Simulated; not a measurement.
# Run report: Be$_{6}$N, single-point calculation

- system: Be$_{6}$N (P6/mmm, 7 atoms in the cell)
- method: DFT PBE, scalar-relativistic, plane waves, PAW, spin-polarised

The structure was made by a generator, so it may or may not be a known phase. Figures and captions count atoms from 1; the log counts them from 0 in places.

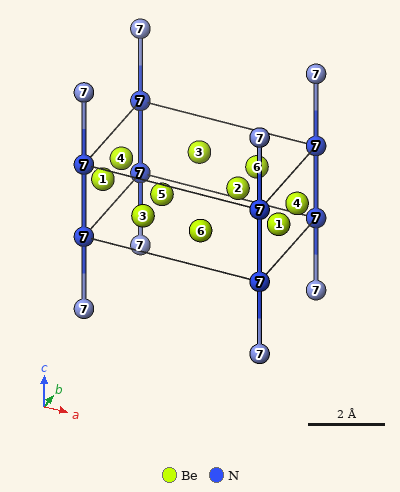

**Figure 1.** The input geometry (ball-and-stick view of the cell of the calculation, seen slightly off an axis; neighbours outside the cell are drawn fainter; atoms are numbered from 1 in the order of the input).

**Input file**
```yaml
crystal:
  lattice:
    - [6.4414704181, 0.0, 0.0]
    - [-3.2207352091, 5.5784770198, 0.0]
    - [0.0, 0.0, 1.9925751927]
  atoms:
    - { symbol: Be, position: [0.0, 0.3362136356, 0.5] }
    - { symbol: Be, position: [0.6637863644, 0.6637863644, 0.5] }
    - { symbol: Be, position: [0.3362136356, 0.0, 0.5] }
    - { symbol: Be, position: [0.0, 0.6637863644, 0.5] }
    - { symbol: Be, position: [0.3362136356, 0.3362136356, 0.5] }
    - { symbol: Be, position: [0.6637863644, 0.0, 0.5] }
    - { symbol: "N", position: [0.0, 0.0, 0.0], spin: 1.0 }
basis:
  ecutwfc: 420
kpoints:
  mp_grid: { grid: [3, 3, 8] }
hamiltonian:
  xc: pbe
scf:
  occupations: { method: gaussian, width: 0.1 }
  lower_state_search: "off"
output:
  forces: true
  stress: true
  eigenvalues: true
  populations: true
magnetization:
  spin_polarized: true
```

Hardware: 1 thread of Intel Xeon @ 2.50GHz (Skylake/Cascade Lake), 128 GiB of memory available, shared host.

Command:
```bash
dft run input.yaml --threads 1 --pin off --max-ram 2048MiB --backend cpu --events-out ev --progress --plain --runs-dir out
```

**Output**
```
Engine: dft, x86_64-unknown-linux-gnu
Pseudopotentials: kind: paw
Pseudopotential: Be, paw, valence charge 2, recommended cutoff 420 eV (normal), Be.paw
Pseudopotential: N, paw, valence charge 5, recommended cutoff 420 eV (normal), N.paw
Functional definition: PBE
  parameter kappa = 0.804
  parameter beta = 0.06672455060314922
  exchange = pbe_x(kappa = kappa, mu = beta*pi^2/3)
  correlation = pbe_c(beta = beta)
Crystal: 7 atoms, lattice volume = 71.600 Å³
Basis set: ecut = 420 eV, 1423 PW (Γ), exchange–correlation on 90×90×30 points (8 copies of the dense FFT grid, shifted against one another)
Bands: 16, of which v1, the nominal top of the filled ones, is band 9 counted from 1 (8 counted from 0)
Symmetry: 24 space group operations
Space group: P6/mmm (ITA 191), of the structure as read, at distance tolerance 4.2e-5 Å
Magnetic group: BNS 191.233 (UNI 1463), of the structure as read, at distance tolerance 4.2e-5 Å
k-points: 15 of 72
Non-local potential: Be, projectors of the file, l = 0: 2, l = 1: 2, l = 2: 1
Non-local potential: N, projectors of the file, l = 0: 2, l = 1: 2, l = 2: 1
PAW form: soft (Blöchl's): semilocal exchange-correlation on the pseudo side does not see the compensation charge
PAW one-centre angular grid: Be, 110 points (default); XC on 64 Gauss nodes
PAW one-centre angular grid: N, 110 points (default); XC on 64 Gauss nodes
Initial density: superposition of atomic densities (chi_scale 0.1, normalization cell, long waves kept (reshape's long-wave potential 0.59 eV rms))
Starting moments: Σ|m| = 1 μB on 1 of 7 sites
Initial wavefunctions: pseudopotential atomic-orbital guess
Functional: x = pbe(κ = 0.804, μ = 0.2195149727645171), c = pbe(β = 0.06672455060314922)
SCF iter   1: F=—  HF=-936.902394 eV  |F-HF|=—  |Δ(HF+E_count)|=         —  Δρ=8.77e-2 (↑8.77e-2 ↓4.33e-2)  dr2=3.28e1  dr2_m=3.91e-1  M=0.054 μB ∫|m|=0.285 μB  β_m=0.30  ethr=3.10e-3  ⟨swp⟩=5.2  Hψ=2782  notcnv=0  defer=4
preconditioner: auto → none  [insulator: Δε(μ)=0.106 eV  Ē_g=8.248 eV  σ=0.100 eV  W_gap=0.54  n_scr=12 (ndim 8)  ℏωp=18.1 eV  f_vac=0.000  D(μ)=1.02/eV (n_scr^D=6)  ε∞_Penn≈5.8]
SCF iter   2: F=—  HF=-938.353453 eV  |F-HF|=—  |Δ(HF+E_count)|=    1.45e0  Δρ=1.07e-1 (↑8.56e-2 ↓1.07e-1)  dr2=5.23e1  dr2_m=1.16e-1  M=0.224 μB ∫|m|=0.285 μB  β_m=0.30  ethr=3.10e-3  ⟨swp⟩=4.0  Hψ=1540  notcnv=0  defer=74
SCF iter   3: F=—  HF=-932.168063 eV  |F-HF|=—  |Δ(HF+E_count)|=    6.19e0  Δρ=1.34e-2 (↑1.34e-2 ↓9.87e-3)  dr2=1.50e-1  dr2_m=6.74e-2  M=0.218 μB ∫|m|=0.260 μB  β_m=0.30  ethr=3.10e-3  ⟨swp⟩=3.1  Hψ=1256  notcnv=0  defer=67
SCF iter   4: F=—  HF=-932.156560 eV  |F-HF|=—  |Δ(HF+E_count)|=   1.15e-2  Δρ=1.02e-2 (↑8.49e-3 ↓1.02e-2)  dr2=3.13e-2  dr2_m=5.21e-2  M=0.155 μB ∫|m|=0.203 μB  β_m=0.30  ethr=8.81e-4  ⟨swp⟩=1.6  Hψ=736  notcnv=0  defer=57
SCF iter   5: F=—  HF=-932.167243 eV  |F-HF|=—  |Δ(HF+E_count)|=   1.07e-2  Δρ=7.32e-3 (↑7.32e-3 ↓7.10e-3)  dr2=1.14e-3  dr2_m=3.37e-2  M=0.122 μB ∫|m|=0.170 μB  β_m=0.30  ethr=1.84e-4  ⟨swp⟩=1.8  Hψ=731  notcnv=0  defer=58
SCF iter   6: F=—  HF=-932.177599 eV  |F-HF|=—  |Δ(HF+E_count)|=   1.04e-2  Δρ=5.82e-3 (↑5.67e-3 ↓5.82e-3)  dr2=3.21e-4  dr2_m=2.16e-2  M=0.102 μB ∫|m|=0.148 μB  β_m=0.30  ethr=6.72e-6  ⟨swp⟩=2.4  Hψ=648  notcnv=0  defer=58
SCF iter   7: F=—  HF=-932.184047 eV  |F-HF|=—  |Δ(HF+E_count)|=   6.45e-3  Δρ=4.62e-3 (↑4.62e-3 ↓4.61e-3)  dr2=6.33e-6  dr2_m=1.40e-2  M=0.086 μB ∫|m|=0.129 μB  β_m=0.30  ethr=1.89e-6  ⟨swp⟩=2.1  Hψ=647  notcnv=0  defer=58
SCF iter   8: F=—  HF=-932.188134 eV  |F-HF|=—  |Δ(HF+E_count)|=   4.09e-3  Δρ=3.76e-3 (↑3.74e-3 ↓3.76e-3)  dr2=4.04e-6  dr2_m=9.23e-3  M=0.072 μB ∫|m|=0.112 μB  β_m=0.30  ethr=3.72e-8  ⟨swp⟩=3.2  Hψ=810  notcnv=0  defer=58
Mixer restart at iter 8: flushing history
spin-set hold released at iteration 8 (site moments contracting): the magnetisation degrees of freedom join the quasi-Newton model from the next iteration; the mixer history was flushed
SCF iter   9: F=—  HF=-932.190791 eV  |F-HF|=—  |Δ(HF+E_count)|=   2.66e-3  Δρ=3.07e-3 (↑3.07e-3 ↓3.07e-3)  dr2=3.34e-6  dr2_m=6.19e-3  M=0.060 μB ∫|m|=0.097 μB  β_m=0.48  ethr=2.37e-8  ⟨swp⟩=3.3  Hψ=844  notcnv=0  defer=58
SCF iter  10: F=—  HF=-932.195862 eV  |F-HF|=—  |Δ(HF+E_count)|=   5.07e-3  Δρ=1.03e-3 (↑9.14e-4 ↓1.03e-3)  dr2=2.13e-5  dr2_m=6.22e-4  M=0.017 μB ∫|m|=0.043 μB  β_m=0.82  ethr=1.97e-8  ⟨swp⟩=3.4  Hψ=958  notcnv=0  defer=58
SCF iter  11: F=—  HF=-932.196811 eV  |F-HF|=—  |Δ(HF+E_count)|=   9.49e-4  Δρ=6.90e-4 (↑6.90e-4 ↓5.25e-4)  dr2=2.09e-3  dr2_m=1.10e-5  M=-0.003 μB ∫|m|=0.012 μB  β_m=0.53  ethr=1.97e-8  ⟨swp⟩=3.0  Hψ=964  notcnv=0  defer=58  recentre
SCF iter  12: F=—  HF=-932.196540 eV  |F-HF|=—  |Δ(HF+E_count)|=   2.71e-4  Δρ=1.80e-4 (↑1.27e-4 ↓1.80e-4)  dr2=2.95e-5  dr2_m=1.24e-5  M=-0.004 μB ∫|m|=0.011 μB  β_m=0.62  ethr=1.97e-8  ⟨swp⟩=3.2  Hψ=908  notcnv=0  defer=60
SCF iter  13: F=—  HF=-932.196543 eV  |F-HF|=—  |Δ(HF+E_count)|=   2.87e-6  Δρ=3.14e-5 (↑3.02e-5 ↓3.14e-5)  dr2=2.78e-7  dr2_m=5.94e-7  M=-0.004 μB ∫|m|=0.006 μB  β_m=0.81  ethr=1.97e-8  ⟨swp⟩=2.0  Hψ=754  notcnv=0  defer=60
SCF iter  14: F=—  HF=-932.196546 eV  |F-HF|=—  |Δ(HF+E_count)|=   3.08e-6  Δρ=1.96e-5 (↑1.96e-5 ↓1.71e-5)  dr2=5.93e-8  dr2_m=2.16e-7  M=-0.003 μB ∫|m|=0.003 μB  β_m=0.91  ethr=5.88e-10  ⟨swp⟩=9.5  Hψ=2546  notcnv=0
iter 15 did not close the SCF: its close was put off for a magnetic moment that had not settled (scf_convergence_deferred on its scf_iter line)
SCF iter  15: F=-932.196547 eV  HF=-932.196547 eV  |F-HF|=4.00e-8  |Δ(HF+E_count)|=   1.48e-6  Δρ=6.10e-6 (↑5.87e-6 ↓6.10e-6)  dr2=1.11e-8  dr2_m=2.19e-8  M=-0.001 μB ∫|m|=0.001 μB  β_m=0.95  ethr=3.49e-10  ⟨swp⟩=5.6  Hψ=2103  notcnv=0
iter 16 did not close the SCF: its close was put off for a magnetic moment that had not settled (scf_convergence_deferred on its scf_iter line)
SCF iter  16: F=-932.196547 eV  HF=-932.196547 eV  |F-HF|=9.95e-9  |Δ(HF+E_count)|=   1.17e-7  Δρ=2.74e-6 (↑2.74e-6 ↓2.10e-6)  dr2=1.79e-8  dr2_m=1.86e-9  M=-0.000 μB ∫|m|=0.000 μB  β_m=0.78  ethr=6.52e-11  ⟨swp⟩=1.8  Hψ=1477  notcnv=0
iter 17 did not close the SCF: its close was put off for a magnetic moment that had not settled (scf_convergence_deferred on its scf_iter line)
SCF iter  17: F=-932.196547 eV  HF=-932.196547 eV  |F-HF|=5.55e-10  |Δ(HF+E_count)|=   1.19e-9  Δρ=8.20e-7 (↑8.20e-7 ↓6.89e-7)  dr2=4.01e-10  dr2_m=3.50e-10  M=-0.000 μB ∫|m|=0.000 μB  β_m=0.89  ethr=6.52e-11  ⟨swp⟩=1.3  Hψ=1292  notcnv=0
SCF iter  18: F=-932.196547 eV  HF=-932.196547 eV  |F-HF|=2.00e-11  |Δ(HF+E_count)|=   1.33e-9  Δρ=1.14e-7 (↑1.14e-7 ↓9.23e-8)  dr2=1.07e-12  dr2_m=6.91e-12  M=-0.000 μB ∫|m|=0.000 μB  ethr=2.36e-12  ⟨swp⟩=1.0  Hψ=1274  notcnv=0
WARN: the starting moments were not kept: the SCF closed with an absolute magnetisation of 6.0e-6 μB, where they sum to 1 μB in size (1 site). That is at most 0.1 of that sum. Measured as dr2_m measures the in/out step, that magnetisation stands 2.2e-12 eV from none, at or under the dr2_threshold of 1.0e-7 eV: it is no larger than a step whose dr2_m would equal this threshold. The system may hold no moment; this SCF shows only that its start led to no more than that. To try another start: raise the starting moments (crystal.atoms[].spin, magnetization.per_species, magnetization.initial_magnetization, or on a non-collinear deck that types none of these the spinor_matrix: blocks that start its atoms; where the total moment is fixed, keep their sum and leave initial_magnetization as it is; typed ones take the place of any that the run laid by itself, positive ones on a crystal's lanthanoids without a Hubbard term where scf.initial_density.shell_occupations: [] is typed) or, if the notice of its spin-set hold's release reads "site moments contracting" or "site moments show no strong build", lengthen the hold (scf.mixing.spin_hold: { on: { confirm: 4 } }). Each may lead to a state that holds a moment. A second SCF, from the converged charge density, with the starting moments and any scf.initial_density.shell_occupations laid on it anew, would have followed, and was not run: the deck does not ask for one (magnetization.retry_lost_moments is false, the default). To let it run, set magnetization.retry_lost_moments: true and run the deck again, where that key's refused combinations let it; where memory then withholds it, that run's warning says so.
SCF 1 converged in 18 iterations: F = -932.196547 eV  dr2 = 1.07e-12
  greatest PAW one-centre occupation: 0.865 electrons in one spin orbital (limit 2), on the N atom at site 6 (counted from 0), in its partial waves of l = 0
```

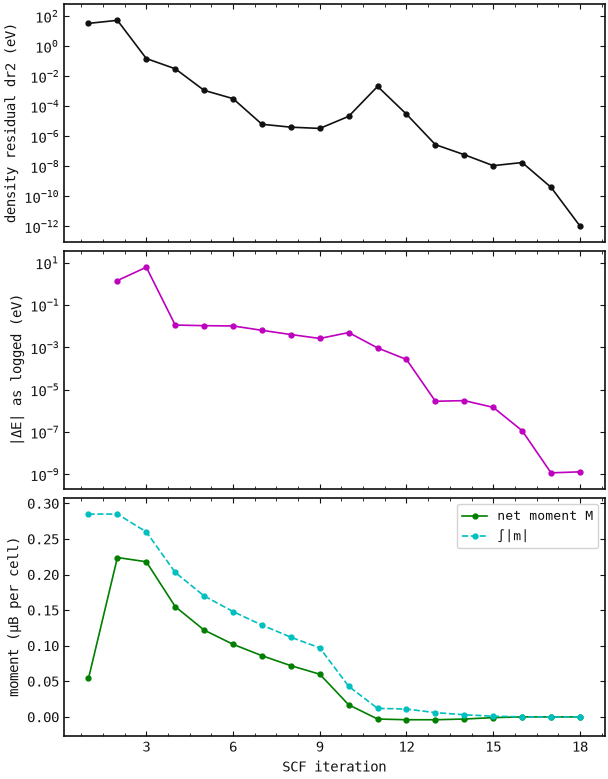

**Figure 2.** Convergence of the self-consistent field: density residual dr2, size of the energy change and magnetic moment against the SCF iteration. The residual falls unevenly and jumps up by a factor of two or more 2 times on the way down. The net moment goes from 0.1 to 0.0 μB per cell, and ∫|m| falls to zero.

```
SCF converged after 18 iterations
Magnetization: -0.0000 μB (8.5000 up, 8.5000 down)
Absolute magnetization: 0.0000 μB (∫|ρ↑−ρ↓|, with the PAW one-centre terms)
Spin contamination: 0.0000 ħ² per cell (⟨S²⟩ above its minimum at these occupations)
Per-site moments (μB) at R_I (Å): [(-2.2887985855915526e-7, 0.82193726698875), (-2.2887985852929303e-7, 0.82193726698875), (-2.288798585500587e-7, 0.82193726698875), (-2.2887985855994763e-7, 0.82193726698875), (-2.2887985853204168e-7, 0.82193726698875), (-2.2887985855275531e-7, 0.82193726698875), (-5.392161783562222e-7, 0.82193726698875)]
Free energy (F): -932.196547 eV
Harris-Foulkes:  -932.196547 eV  (|F-HF|=2.00e-11)
Internal energy: -932.179034 eV  (E = F + TS)
E sigma→0 (E₀):  -932.187791 eV
Entropy (-TS):   -0.017513 eV (-2.502 meV/atom)
Fermi energy:    5.061458 eV
--- Per-component energies (eV) ---
  E_band       = 1.941192
  E_kinetic    = 233.959917
  E_local      = -395.291810  (includes V_loc(G=0)·N_el)
  E_nonlocal   = 77.766475
  E_hartree    = 151.174876
  E_xc         = -171.017971
  E_vxc        = -191.049185  (∫ρ·V_xc dr)
  E_paw        = -483.013544  (= ΣΔE_a)
  E_vpaw       = -25.794039  (= ΣTr[D̂ρ^β])
  E_aug_tail   = 0.000070  (compensation charges beyond the density's cutoff)
  E_ewald      = -345.757047
  E_smearing   = -0.017513  (= −TS)
  E_closure    = -0.000000  (closes the sum)
  Σ components = -932.196547   (vs F -932.196547, Δ=0.00e0)
--- Forces (eV/Å), atoms counted from 1 ---
  atom   1  Be     0.13003652    -0.22522986     0.00000000
  atom   2  Be     0.13003652     0.22522986     0.00000000
  atom   3  Be    -0.26007304    -0.00000000    -0.00000000
  atom   4  Be    -0.13003652     0.22522986    -0.00000000
  atom   5  Be    -0.13003652    -0.22522986    -0.00000000
  atom   6  Be     0.26007304     0.00000000     0.00000000
  atom   7  N     -0.00000000     0.00000000     0.00000000
  max |Σ_I F_I| component: 5.55e-17 eV/Å
--- Stress (GPa, compression-positive) ---
       -4.049947       0.000000       0.000000
       -0.000000      -4.049947      -0.000000
        0.000000      -0.000000      10.159740
  P = ⅓ Tr σ = 0.6866 GPa (6.866 kbar)
--- Band table (eV; the first three rows and the last of 30) ---
  k-point 0 ↑: bands = ["-11.6679", "-2.6140", "-2.6140", "-2.4315", "-0.0317", "-0.0317", "1.2746", "4.5818", "4.6752", "4.6752", "4.9485", "4.9485", "9.7326", "10.6964", "11.8250", "11.8250"]
  k-point 1 ↑: bands = ["-11.2243", "-2.1641", "-2.1641", "-2.0013", "0.3887", "0.3887", "1.8432", "5.0137", "5.0137", "5.0317", "5.5003", "5.5003", "8.0934", "10.5280", "12.1519", "12.1519"]
  k-point 2 ↑: bands = ["-9.9252", "-0.8676", "-0.8676", "-0.7484", "1.6045", "1.6045", "3.5301", "4.2276", "5.9070", "5.9070", "6.6146", "7.1231", "7.1231", "10.0982", "12.6596", "12.6596"]
  k-point 14 ↓: bands = ["-6.4280", "-1.7646", "1.6597", "1.6597", "3.8597", "5.3624", "5.3624", "7.1338", "7.3070", "7.3070", "7.4039", "7.4039", "9.1578", "9.1578", "9.1621", "10.1857"]
--- Löwdin populations: 7 sites ---
  site symbol       q [e]    m [muB]
     0     Be      1.2140    -0.0000
     1     Be      1.2140    -0.0000
     2     Be      1.2140    -0.0000
     3     Be      1.2140    -0.0000
     4     Be      1.2140    -0.0000
     5     Be      1.2140    -0.0000
     6      N      6.0226    -0.0000
  spilling = 0.217251 (of n_electrons = 17.000000)
```

**File populations.tsv**
```
# site	symbol	l	j	q_up	q_dn
# orbitals = lowdin
# n_electrons = 17.000000
# spilling = 0.217251
0	Be	0_2S	-	0.607010	0.607010
1	Be	0_2S	-	0.607010	0.607010
2	Be	0_2S	-	0.607010	0.607010
3	Be	0_2S	-	0.607010	0.607010
4	Be	0_2S	-	0.607010	0.607010
5	Be	0_2S	-	0.607010	0.607010
6	N	0_2S	-	0.980929	0.980929
6	N	1_2P	-	2.030373	2.030374
```

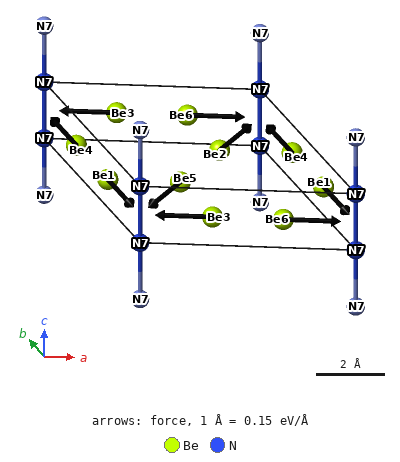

**Figure 3.** Forces on the atoms as black arrows (ball-and-stick view of the cell of the calculation, seen at an oblique angle; neighbours outside the cell are drawn fainter; atoms are numbered from 1 in the order of the input). The largest act on all 6 Be atoms (0.26 eV/Å). The geometry is not a stationary point of this energy.

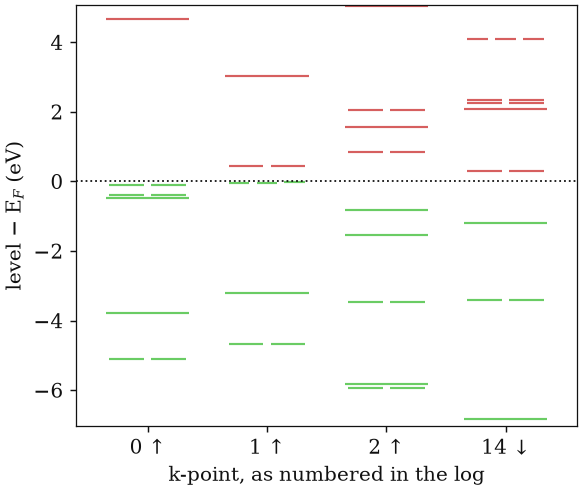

**Figure 4.** Kohn–Sham levels near the Fermi level (dotted) at the few k-points that the log prints; levels within 0.02 eV of each other stand side by side. The system is metallic on the full mesh.

**Results in brief**

| quantity | value |
| --- | --- |
| outcome | converged |
| space group (tolerance 0.01 Å) | P6/mmm (191) |
| electrons treated | 17 |
| free energy | −932.1965 eV |
| Fermi energy | 5.061 eV |
| gap on the k-point mesh | none (metallic) |
| net moment of the cell | 0.00 μB |
| integrated absolute moment | 0.00 μB |
| pressure | 0.69 GPa |
| largest force (length of the vector) | 0.260 eV/Å |
| wall time | 6.1 s |
| peak memory | 0.38 GiB |

The program warns: some starting moments were not kept.
